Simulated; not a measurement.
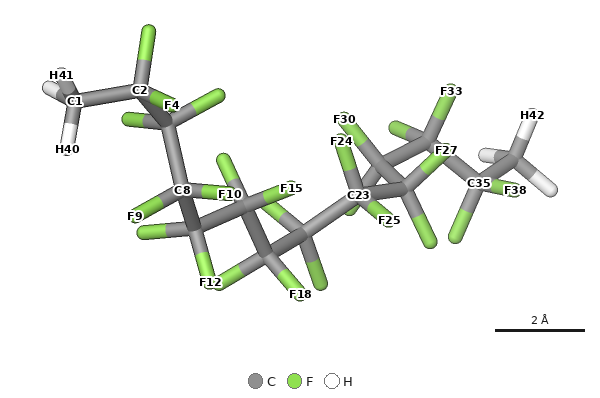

The structure (stick view, seen at a tilt; atoms are numbered from 1 in the order of the input). Bond lengths as drawn: C–C 1.51 to 1.58 Å, C–F 1.35 to 1.37 Å and C–H 1.10 to 1.11 Å.

**Single-point calculation, with input and output: C14H6F24**

- system: C14H6F24, multiplicity 3
- method: UKS PBE-D4/def2-SVP

The geometry comes from this level: PBE-D4/def2-SVP.

**The input**
```yaml
crystal:
  periodic: [false, false, false]
  atoms:
    - {symbol: C, position_ang: [-7.158745, 0.266899, 0.208987]}
    - {symbol: C, position_ang: [-6.032745, -0.432895, 0.933471]}
    - {symbol: F, position_ang: [-5.983622, 0.000007, 2.229979]}
    - {symbol: F, position_ang: [-6.240010, -1.786522, 0.963205]}
    - {symbol: C, position_ang: [-4.595793, -0.189399, 0.350094]}
    - {symbol: F, position_ang: [-3.682314, -0.494555, 1.303237]}
    - {symbol: F, position_ang: [-4.482329, 1.134999, 0.046568]}
    - {symbol: C, position_ang: [-4.244933, -1.028765, -0.919621]}
    - {symbol: F, position_ang: [-5.289386, -0.952801, -1.796937]}
    - {symbol: F, position_ang: [-4.068442, -2.318707, -0.571234]}
    - {symbol: C, position_ang: [-2.988993, -0.560771, -1.750525]}
    - {symbol: F, position_ang: [-2.847890, -1.478011, -2.742371]}
    - {symbol: F, position_ang: [-3.264248, 0.640720, -2.301823]}
    - {symbol: C, position_ang: [-1.634418, -0.466034, -0.969741]}
    - {symbol: F, position_ang: [-1.512392, -1.544462, -0.158863]}
    - {symbol: F, position_ang: [-1.656387, 0.663026, -0.221298]}
    - {symbol: C, position_ang: [-0.387495, -0.428680, -1.916985]}
    - {symbol: F, position_ang: [-0.182218, -1.661448, -2.425265]}
    - {symbol: F, position_ang: [-0.648060, 0.431322, -2.935425]}
    - {symbol: C, position_ang: [0.964642, 0.077674, -1.279152]}
    - {symbol: F, position_ang: [1.896260, -0.068334, -2.254563]}
    - {symbol: F, position_ang: [0.831890, 1.391992, -0.989831]}
    - {symbol: C, position_ang: [1.454118, -0.677623, -0.004338]}
    - {symbol: F, position_ang: [0.678062, -0.316401, 1.042561]}
    - {symbol: F, position_ang: [1.313935, -2.011392, -0.215750]}
    - {symbol: C, position_ang: [2.967443, -0.477765, 0.398035]}
    - {symbol: F, position_ang: [3.113493, -1.143097, 1.571577]}
    - {symbol: F, position_ang: [3.732248, -1.067615, -0.546687]}
    - {symbol: C, position_ang: [3.444704, 0.994222, 0.594574]}
    - {symbol: F, position_ang: [2.495666, 1.660112, 1.304241]}
    - {symbol: F, position_ang: [3.567323, 1.573805, -0.622524]}
    - {symbol: C, position_ang: [4.790913, 1.201468, 1.379263]}
    - {symbol: F, position_ang: [4.591341, 0.859214, 2.676709]}
    - {symbol: F, position_ang: [5.029744, 2.543262, 1.324650]}
    - {symbol: C, position_ang: [6.066419, 0.469513, 0.866531]}
    - {symbol: C, position_ang: [7.327519, 0.942598, 1.552178]}
    - {symbol: F, position_ang: [6.151408, 0.664628, -0.484569]}
    - {symbol: F, position_ang: [5.891129, -0.871073, 1.083791]}
    - {symbol: H, position_ang: [-6.991978, 1.359077, 0.225060]}
    - {symbol: H, position_ang: [-7.229084, -0.078818, -0.836764]}
    - {symbol: H, position_ang: [-8.099616, 0.031323, 0.741345]}
    - {symbol: H, position_ang: [7.239191, 0.793748, 2.644055]}
    - {symbol: H, position_ang: [8.173195, 0.343366, 1.166223]}
    - {symbol: H, position_ang: [7.500445, 2.012194, 1.337912]}
basis:
  gaussian: {orbitals: def2-SVP, fitting: {mean_field: def2-universal-jkfit}, initial_orbitals: start.molden}
magnetization: {spin_polarized: true, initial_magnetization: 2}
hamiltonian: {xc: pbe, dispersion: d4}
scf: {omitted_lower_state_checks: [starts]}
output: {orbitals: {seedname: orbitals}}
```

Command:
```bash
dft run in.yaml --threads 2 --pin off --events-out ev --progress --plain --max-ram 32768MiB --backend cuda --devices 0, --max-vram 18GiB
```

**Log**
```
Functional definition: PBE
  name "PBE"
  cite "Perdew, Burke & Ernzerhof, Phys. Rev. Lett. 77, 3865 (1996) doi:10.1103/PhysRevLett.77.3865"
  parent pbe
  parameter kappa = 0.804
  parameter beta = 0.06672455060314922
  exchange = pbe_x(kappa = kappa, mu = beta*pi^2/3)
  correlation = pbe_c(beta = beta)
these checks for a lower state are left out or cut short: starts
3006 factors; integrals over basis functions are off by at most 2.4e-1 eV
mean field evaluation 1: about -79672.9894 eV, gradient 1.3e1 eV
mean field evaluation 2: about -79673.7483 eV, gradient 8.1e-1 eV
mean field evaluation 4: about -79673.7890 eV, gradient 2.6e-1 eV
mean field evaluation 8: about -79673.7923 eV, gradient 2.0e-5 eV
mean field evaluation 16: about -79673.7923 eV, gradient 3.6e-6 eV
mean field -79673.79227862 eV, -2927.9578614031 hartree, gradient 3.6e-6 eV, S^2 2.000628; 0 other end points of the search recorded, 0 dependent functions left out
reference -79673.79232741 eV, -2927.9578631962 hartree; 154, 152 occupied and 408, 410 virtual orbitals, 3006 factors
Total energy: -79675.36798438 eV, -2928.0157675219 hartree
Checks for a lower state left out: starts
```

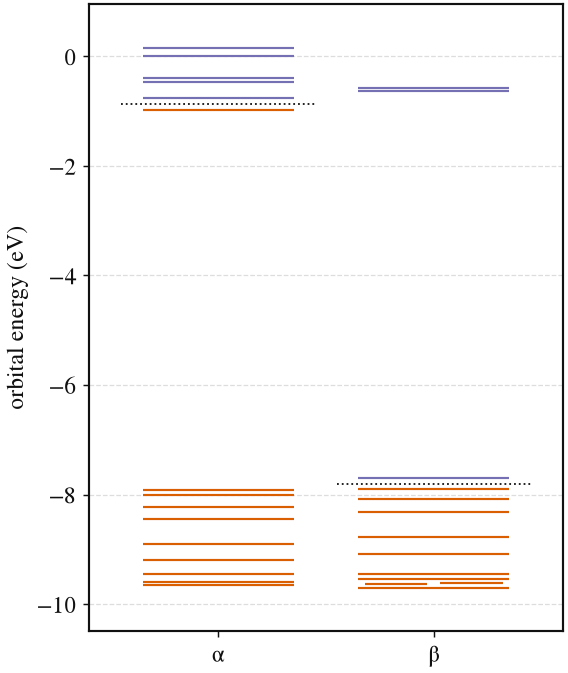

Orbital energies near the frontier for α and β spins; the dotted line parts filled from empty levels, and levels within 0.02 eV of each other stand side by side. α: highest filled −0.97 eV, lowest empty −0.75 eV, 0.22 eV apart; β: highest filled −7.90 eV, lowest empty −7.70 eV, 0.20 eV apart.

**Key numbers**

| quantity | value |
| --- | --- |
| outcome | converged |
| total energy | −79675.3680 eV |
| mean-field energy | −79673.7923 eV |
| dispersion energy | −1.5757 eV |
| ⟨S²⟩ | 2.001 |
| SCF solution under orbital rotations | stable |
| HOMO (either spin) | −0.97 eV |
| LUMO (either spin) | −7.70 eV |
| hardware | 2 CPU threads and a GPU, shared host |
| wall time | 8.5 s (CPU time 9.8 s) |
| peak memory | 1.3 GiB |

Hardware: one NVIDIA H100 GPU, with 2 threads of AMD EPYC 7R13. The machine and GPU were shared with other jobs. The program was a development build.
